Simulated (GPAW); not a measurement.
# Near-edge structure at the Li K edge of Li on a B site (antisite) in LiB, part 3 of 3

What would an atomic-resolution core-loss or X-ray measurement see at and around this defect? System: Li on a B site (antisite) in LiB.

GPAW 26.7.0; X-ray absorption from dipole matrix elements to empty bands, plane-wave PAW LDA.

So far. Step 5 (Spectrum with XCH, Li atom 1): Main maxima below 24 eV (height): 0.8 eV (0.83), 5.7 eV (0.92), 9.8 eV (1.50), 13.3 eV (1.74) and 22.6 eV (0.93). A K edge sees empty p states on the absorber. Step 5 (Spectrum with XCH, Li atom 1): The total-energy difference is 54.47 eV. One term is added: -3.34 eV, since the hole is spin-paired here and a spin-polarised one costs that much less in the free atom (computed apart). The photon energy is then 51.13 eV. The tabulated edge of the element is 54.7 eV.

### 7. Spectrum with XCH, B atom 7

The holes are 6.9 Å apart. The excited electron is kept in the cell, where it fills the lowest empty states and screens the hole. After the field has converged, empty bands are computed with the density fixed and the dipole matrix elements are summed.

The absorber has 1 B at 1.48 Å and 1 Li at 1.85 Å (linear; 1.8 Å from the defect atom).

File xas.py:

```python
import numpy as np
from ase import Atoms
from ase.parallel import parprint, paropen
from gpaw import GPAW, PW, FermiDirac, Mixer, MixerDif, setup_paths
from gpaw.test import gen
setup_paths.insert(0, '.')
gen('B', name='fch1s', xcname='LDA', corehole=(1, 0, 1), write_xml=True)
from gpaw.mpi import world
world.barrier()

atoms = Atoms('LiB11Li12',
    cell=[[0, -6.94501075, 0],
     [6.01455574, -3.47250537, 0],
     [-2.00485191, 3.47250537, 6.19076044]],
    scaled_positions=[[0.125, 0.125, 0.375],
     [0.4648552, 0.4648552, 0.3945656],
     [0.3040137, 0.3040136, 0.9120409],
     [0.7851448, 0.7851448, 0.3554344],
     [0.625, 0.625, 0.875],
     [0.9459863, 0.9459863, 0.8379591],
     [0.0256074, 0.0256074, 0.076822],
     [0.3853169, 0.3853169, 0.1559507],
     [0.2243926, 0.2243926, 0.673178],
     [0.704786, 0.704786, 0.1143579],
     [0.545214, 0.545214, 0.6356421],
     [0.8646831, 0.8646831, 0.5940493],
     [0.7721126, 0.4778874, 0.375],
     [0.125, 0.7721126, 0.375],
     [0.9610146, 0.625, 0.875],
     [0.4778874, 0.125, 0.375],
     [0.2889854, 0.9610146, 0.875],
     [0.625, 0.2889854, 0.875],
     [0.7031972, 0.0355489, 0.1102856],
     [0.035549, 0.3715395, 0.1102856],
     [0.8784605, 0.214451, 0.6397144],
     [0.3715395, 0.7031972, 0.1102856],
     [0.2144511, 0.5468028, 0.6397144],
     [0.5468028, 0.8784605, 0.6397144]],
    pbc=True)
atoms.calc = calc = GPAW(legacy_gpaw=True, mode=PW(450, force_complex_dtype=True), xc='LDA', setups={6: 'fch1s'},
    kpts={'size': (3, 3, 3), 'gamma': True}, occupations=FermiDirac(0.1),
    charge=-1, mixer=Mixer(0.1, 5, 50), maxiter=150,
    convergence={'density': 0.0001, 'eigenstates': 1e-6}, txt='scf.txt')
energy = atoms.get_potential_energy() + calc.get_reference_energy()
ef = calc.get_fermi_level()
out = dict(energy=energy, fermi=ef, forces=atoms.get_forces().tolist())
parprint(f'all-electron energy {energy:.4f} eV, Fermi level {ef:.4f} eV')
ev = np.array([[calc.get_eigenvalues(k, s) for k in range(len(calc.get_ibz_k_points()))] for s in range(calc.get_number_of_spins())])
out['homo'], out['lumo'], out['counts'] = ev[ev < ef].max(), ev[ev > ef].min(), sorted(set((ev < ef).sum((0, 2)).tolist()))
out['filled'] = (ev[:, 0] < ef).sum(1).tolist()

from ase.units import Ha
from gpaw.xas import dipole_matrix_elements
nb = int(calc.get_number_of_electrons() / 2) + 122
top, nb = nb, nb + 8 + nb // 12
nscf = calc.fixed_density(kpts={'size': (4, 4, 4), 'gamma': True}, nbands=nb,
    convergence={'bands': top, 'eigenstates': 5e-3}, maxiter=60, txt='nscf.txt')
cell = atoms.cell.array
ops = [cell.T @ U.T @ np.linalg.inv(cell.T) for U in nscf.wfs.kd.symmetry.op_scc]
E = np.arange(-6, 28, 0.1)
fwhm = np.interp(E, [4, 25], [0.9, 3.5])
Y, X, zero, highest = 0, 0, 1e9, 1e9
for spin in range(nscf.get_number_of_spins()):
    wfs = nscf.wfs
    mine = wfs.bd.get_slice()  # this rank's bands
    A = dipole_matrix_elements(wfs.setups[6])
    eps = np.zeros((wfs.kd.nibzkpts, nb))
    d = np.zeros((3, A.shape[1], wfs.kd.nibzkpts, nb), complex)
    for kpt in wfs.kpt_u:
        if kpt.s == spin and 6 in kpt.P_ani:
            eps[kpt.k, mine] = kpt.eps_n * Ha
            d[:, :, kpt.k, mine] = (kpt.weight * wfs.nspins / 2) ** 0.5 * np.inner(A, kpt.P_ani[6])
    world.sum(eps)
    world.sum(d)
    T = np.einsum('amkn,bmkn->abkn', d, d.conj()).real
    T = sum(np.einsum('ai,ijkn,bj->abkn', R, T, R) for R in ops) / len(ops)
    empty = eps > ef
    zero, highest = min(zero, eps[empty].min()), min(highest, eps[:, top - 1].min())
    lines = [(eps, T, empty)] if spin == 0 else lines + [(eps, T, empty)]
for eps, T, empty in lines:
    f = np.einsum('aakn->akn', T).reshape(3, -1)
    x = eps.ravel() - zero
    w = np.interp(x, E, fwhm) / 2.35482
    g = np.exp(-0.5 * ((E[:, None] - x) / w) ** 2) / (w * (2 * np.pi) ** 0.5)
    Y = Y + (f * empty.ravel()) @ g.T
    X = X + (f * ~empty.ravel()) @ g.T
out.update(E=E.round(2).tolist(), xas=Y.tolist(), xes=X.tolist(), zero=zero, valid=highest - zero, nk=len(eps), nb=nb)
for i in range(0, len(E), 10):
    parprint(f'{E[i]:7.2f}', *(f'{v:10.3e}' for v in Y[:, i]))
import json
with paropen('out.json', 'w') as f:
    json.dump(out, f)
```

On the command line:

```bash
OMP_NUM_THREADS=1 mpirun -n 4 gpaw python xas.py
```

Numbers of over 12 decimals in the logs are rounded to 6 here.

The log of the run:

```text
Input parameters:
  charge: -1
  convergence: {density: 0.0001,
                eigenstates: 1e-06}
  kpts: {gamma: True,
         size: (3, 3, 3)}
  maxiter: 150
  mixer: {backend: pulay,
          beta: 0.1,
          method: separate,
          nmaxold: 5,
          weight: 50}
  mode: {ecut: 450.000000,
         force_complex_dtype: True,
         name: pw}
  occupations: {fixmagmom: False,
[...]
*p    :     0.346334
*d    :     0.000000
--------------------------------

Diagonalizing with gridspacing h=0.050

state   all-electron     PAW
-------------------------------
2s:      -0.864526    -0.865247
2p:      -0.653666    -0.654690
*d:                   -0.075592
*f:                   -0.015154
-------------------------------
all-electron energy -9803.0736 eV, Fermi level 3.2400 eV
[...]
26.00  2.404e-04  2.404e-04  5.453e-04
  27.00  2.192e-04  2.192e-04  5.320e-04
[key lines of the parts left out:]
Converged after 18 iterations.
Dipole moment: (0.618284, -1.070896, -1.891871) |e|*Ang
Free energy:   -124.302492
Fermi level: 3.24000
```

Elapsed: 3.3 min, on 4 MPI ranks of Intel Xeon Platinum 8259CL at 2.50GHz (Skylake/Cascade Lake), shared host; peak memory 0.59 GiB.

The B K spectrum, B atom 7, excited-electron core hole (neutral cell) (energy from the lowest empty level; intensity scaled to a mean of 1 over the first 20 eV):

| E (eV) | isotropic | ε ∥ x | ε ∥ z |
| --- | --- | --- | --- |
| -2.0 | 0.00 | 0.00 | 0.00 |
| -0.5 | 0.10 | 0.14 | 0.01 |
| 1.0 | 0.85 | 1.23 | 0.09 |
| 2.5 | 0.75 | 0.99 | 0.25 |
| 4.0 | 1.65 | 1.87 | 1.21 |
| 5.5 | 1.49 | 1.99 | 0.49 |
| 7.0 | 1.09 | 1.37 | 0.52 |
| 8.5 | 1.31 | 1.29 | 1.34 |
| 10.0 | 0.91 | 0.85 | 1.03 |
| 11.5 | 1.08 | 1.22 | 0.79 |
| 13.0 | 1.03 | 1.17 | 0.74 |
| 14.5 | 0.65 | 0.70 | 0.54 |
| 16.0 | 0.46 | 0.45 | 0.48 |
| 17.5 | 0.77 | 0.69 | 0.92 |
| 19.0 | 0.99 | 0.86 | 1.25 |
| 20.5 | 0.89 | 0.76 | 1.14 |
| 22.0 | 0.84 | 0.67 | 1.17 |
| 23.5 | 0.84 | 0.63 | 1.26 |
| 25.0 | 0.80 | 0.58 | 1.24 |

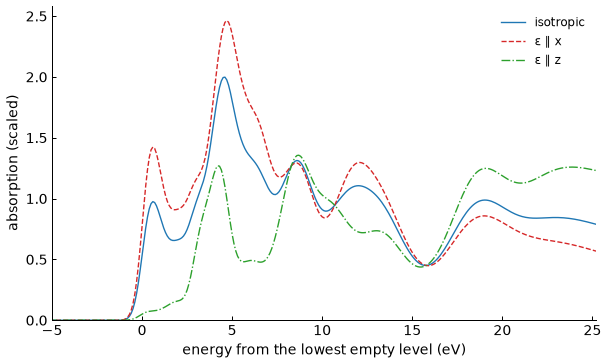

The B K edge, B atom 7, excited-electron core hole (neutral cell): main maxima at 4.6, 8.6 and 12.0 eV.

Main maxima below 24 eV (height): 0.6 eV (0.98), 4.6 eV (2.00), 8.6 eV (1.31), 12.0 eV (1.11) and 19.0 eV (0.99). 

The total-energy difference is 189.00 eV. One term is added: -5.56 eV, since the hole is spin-paired here and a spin-polarised one costs that much less in the free atom (computed apart). The photon energy is then 183.44 eV. The functional leaves an error in such absolute values: in the free atom LDA prices this hole 2.2 eV below PBE (computed apart), and PBE is itself good to a few eV.

### 8. Spectrum with XCH, B atom 3

The holes are 6.9 Å apart. The excited electron is kept in the cell, where it fills the lowest empty states and screens the hole. After the field has converged, empty bands are computed with the density fixed and the dipole matrix elements are summed.

The absorber has 1 B at 1.48 Å and 1 B at 1.51 Å (linear; 3.3 Å from the defect atom).

xas.py: that of step 7 with these lines changed.

```diff
@@ -39,3 +39,3 @@
     pbc=True)
-atoms.calc = calc = GPAW(legacy_gpaw=True, mode=PW(450, force_complex_dtype=True), xc='LDA', setups={6: 'fch1s'},
+atoms.calc = calc = GPAW(legacy_gpaw=True, mode=PW(450, force_complex_dtype=True), xc='LDA', setups={2: 'fch1s'},
     kpts={'size': (3, 3, 3), 'gamma': True}, occupations=FermiDirac(0.1),
@@ -65,3 +65,3 @@
     mine = wfs.bd.get_slice()  # this rank's bands
-    A = dipole_matrix_elements(wfs.setups[6])
+    A = dipole_matrix_elements(wfs.setups[2])
     eps = np.zeros((wfs.kd.nibzkpts, nb))
@@ -69,5 +69,5 @@
     for kpt in wfs.kpt_u:
-        if kpt.s == spin and 6 in kpt.P_ani:
+        if kpt.s == spin and 2 in kpt.P_ani:
             eps[kpt.k, mine] = kpt.eps_n * Ha
-            d[:, :, kpt.k, mine] = (kpt.weight * wfs.nspins / 2) ** 0.5 * np.inner(A, kpt.P_ani[6])
+            d[:, :, kpt.k, mine] = (kpt.weight * wfs.nspins / 2) ** 0.5 * np.inner(A, kpt.P_ani[2])
     world.sum(eps)
```

The log of the run:

```text
Input parameters:
  charge: -1
  convergence: {density: 0.0001,
                eigenstates: 1e-06}
  kpts: {gamma: True,
         size: (3, 3, 3)}
  maxiter: 150
  mixer: {backend: pulay,
          beta: 0.1,
          method: separate,
          nmaxold: 5,
          weight: 50}
  mode: {ecut: 450.000000,
         force_complex_dtype: True,
         name: pw}
  occupations: {fixmagmom: False,
[...]
*p    :     0.346334
*d    :     0.000000
--------------------------------

Diagonalizing with gridspacing h=0.050

state   all-electron     PAW
-------------------------------
2s:      -0.864526    -0.865247
2p:      -0.653666    -0.654690
*d:                   -0.075592
*f:                   -0.015154
-------------------------------
all-electron energy -9802.9300 eV, Fermi level 3.2855 eV
[...]
26.00  2.229e-04  2.229e-04  6.789e-04
  27.00  2.161e-04  2.161e-04  7.351e-04
[key lines of the parts left out:]
Converged after 19 iterations.
Dipole moment: (1.444836, -2.502527, -1.666242) |e|*Ang
Free energy:   -124.164947
Fermi level: 3.28551
```

Elapsed: 3.3 min, on 4 MPI ranks; peak memory 0.59 GiB; 13 min of CPU time.

The B K spectrum, B atom 3, excited-electron core hole (neutral cell) (energy from the lowest empty level; intensity scaled to a mean of 1 over the first 20 eV):

| E (eV) | isotropic | ε ∥ x | ε ∥ z |
| --- | --- | --- | --- |
| -2.0 | 0.00 | 0.00 | 0.00 |
| -0.5 | 0.05 | 0.07 | 0.00 |
| 1.0 | 1.02 | 1.52 | 0.03 |
| 2.5 | 0.95 | 1.37 | 0.10 |
| 4.0 | 1.34 | 1.81 | 0.42 |
| 5.5 | 1.57 | 2.04 | 0.63 |
| 7.0 | 1.15 | 1.45 | 0.55 |
| 8.5 | 1.31 | 1.40 | 1.12 |
| 10.0 | 0.87 | 0.89 | 0.81 |
| 11.5 | 0.91 | 1.09 | 0.55 |
| 13.0 | 0.86 | 0.88 | 0.81 |
| 14.5 | 0.64 | 0.57 | 0.78 |
| 16.0 | 0.66 | 0.52 | 0.93 |
| 17.5 | 0.89 | 0.72 | 1.22 |
| 19.0 | 0.97 | 0.87 | 1.18 |
| 20.5 | 0.91 | 0.76 | 1.23 |
| 22.0 | 0.91 | 0.69 | 1.35 |
| 23.5 | 0.87 | 0.66 | 1.30 |
| 25.0 | 0.82 | 0.55 | 1.34 |

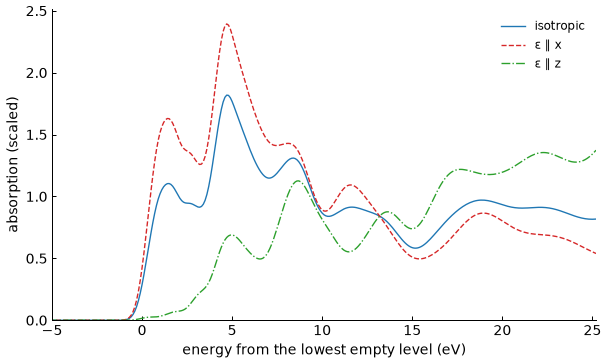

The B K edge, B atom 3, excited-electron core hole (neutral cell): main maxima at 1.5, 4.7 and 8.4 eV.

Main maxima below 24 eV (height): 1.5 eV (1.10), 4.7 eV (1.82), 8.4 eV (1.31), 11.6 eV (0.91) and 18.9 eV (0.97). 

The total-energy difference is 189.15 eV. With the free-atom term of -5.56 eV for this edge, the photon energy is 183.59 eV.

### 9. The sites side by side

| atom | surroundings | onset shift (eV) | energy of the highest intensity below 16 eV |
| --- | --- | --- | --- |
| 7 | 1 B at 1.48 Å and 1 Li at 1.85 Å (linear; 1.8 Å from the defect atom) | +0.00 | 4.6 |
| 3 | 1 B at 1.48 Å and 1 B at 1.51 Å (linear; 3.3 Å from the defect atom) | +0.14 | 4.7 |

On one energy scale, from the first site's zero:

| E (eV) | atom 7 | atom 3 |
| --- | --- | --- |
| -2.0 | 0.00 | 0.00 |
| -1.0 | 0.00 | 0.00 |
| 0.0 | 0.53 | 0.19 |
| 1.0 | 0.85 | 0.96 |
| 2.0 | 0.66 | 1.05 |
| 3.0 | 0.97 | 0.93 |
| 4.0 | 1.65 | 1.21 |
| 5.0 | 1.80 | 1.81 |
| 6.0 | 1.35 | 1.43 |
| 7.0 | 1.09 | 1.16 |
| 8.0 | 1.18 | 1.25 |
| 9.0 | 1.25 | 1.24 |
| 10.0 | 0.91 | 0.89 |
| 11.0 | 1.00 | 0.87 |
| 12.0 | 1.11 | 0.91 |
| 13.0 | 1.03 | 0.86 |
| 14.0 | 0.79 | 0.76 |
| 15.0 | 0.53 | 0.60 |
| 16.0 | 0.46 | 0.64 |
| 17.0 | 0.64 | 0.80 |
| 18.0 | 0.88 | 0.92 |
| 19.0 | 0.99 | 0.97 |
| 20.0 | 0.93 | 0.94 |
| 21.0 | 0.86 | 0.91 |
| 22.0 | 0.84 | 0.91 |
| 23.0 | 0.84 | 0.90 |
| 24.0 | 0.83 | 0.85 |
| 25.0 | 0.80 | 0.82 |

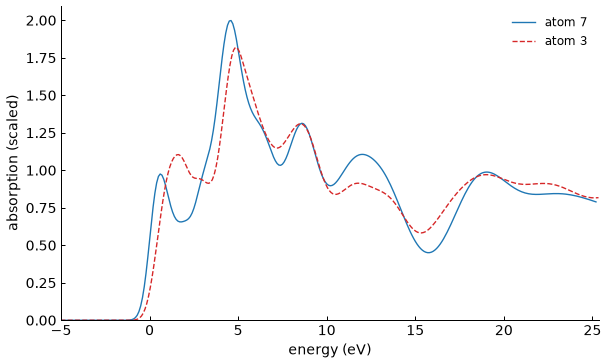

The sites' spectra.

### 10. Outcome

```json
{
  "absorber and edge": "Li K, atom 1 of the ground-state input (counted from 1)",
  "surroundings": "2 B at 1.85 Å (linear; the defect atom itself)",
  "highest intensity below 16 eV": "13.3 eV above the zero, height 1.74",
  "photon energy of the zero, with the added terms": "51.1 eV (raw 54.5 eV; LDA puts this hole about 1 eV below PBE, itself good to a few eV)"
}
```

What this shows: The Li K edge of atom 1, with 2 B at 1.85 Å (linear; the defect atom itself), has its highest intensity of the first 16 eV at 13.3 eV above the zero, near 64 eV in photon energy (LDA puts this hole about 1 eV below PBE, itself good to a few eV), 1.7 times the mean level of the first 20 eV (Gaussian full width 0.9 eV up to 4 eV, rising linearly to 3.5 eV at 25 eV). The B K spectra of the 2 sites differ in shape by up to 14 % r.m.s. after the best shift, and their zeros spread over 0.14 eV. At the Li K edge of atom 1 polarisation matters most near 7.4 eV, where the curves differ by 1.2 on this scale. In so small a cell the defects form an ordered array, and no site is far from one. The mesh is coarse (0.27 Å⁻¹ between points), so small maxima may be mesh ripples. Lifetime broadening is put in by hand, and intensities beyond about 20 eV depend on it and on the partial waves.

[Banner, clock and machine lines of the logs are left out without a mark of their own.]

[Logs are printed without paths, hosts, clocks, repeated set-up lines and the standing remarks that a program may print on its own settings, such as how far it seeks lower states.]

[Hosts, paths, dates, database ids (printed as entryN), source tags and the programs' standing remarks are cut or masked in the printed files.]

[Lists of maxima count a maximum above −3 eV only where it reaches 4 % of the highest in the window and stands out from its surroundings by 2 % of it (1.5 % where it reaches 55 %); shoulders and weaker maxima are passed over, and of the rest the first, up to two pre-edge ones and the few strongest are named.]
